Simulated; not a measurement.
# Electron bands of MnPt by spin

MnPt (space group P4/mmm, No. 123); a = 2.830 Å and c = 3.660 Å. An r²SCAN calculation by the program (a plane-wave cutoff of 500 eV and 14 × 14 × 12 k-points). The cell of 2 atoms carries a moment of 4.43 μB. Zero is the Fermi level, the same for both spins.

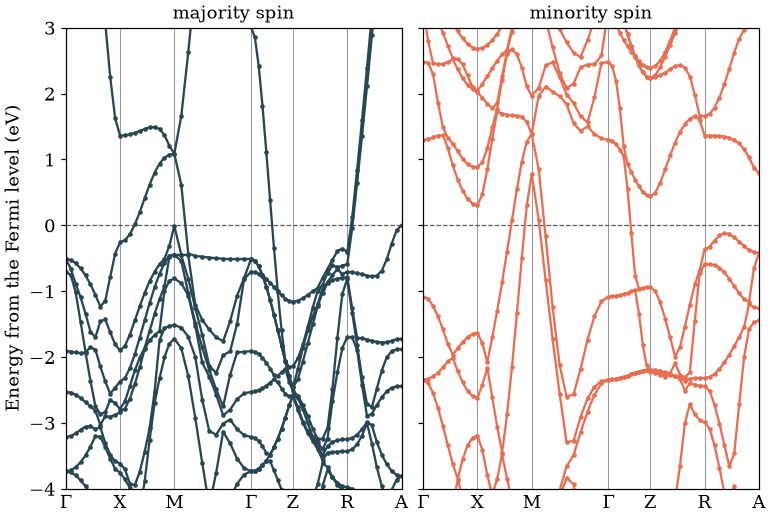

Two majority bands cross the Fermi level. Three minority bands cross the Fermi level. The bands are those of this one magnetic state; whether another order of the moments lies lower isn't tested here. No spin–orbit coupling is included, which for Pt changes the bands noticeably.

Run time: 14 s on 4 threads of AMD EPYC 9R45 (Zen 5), shared host (SCF, bands and DOS, r2SCAN, spin-polarised, MnPt, 2 atoms, k-mesh 14×14×12, cutoff 500 eV, dense mesh 20×20×16).
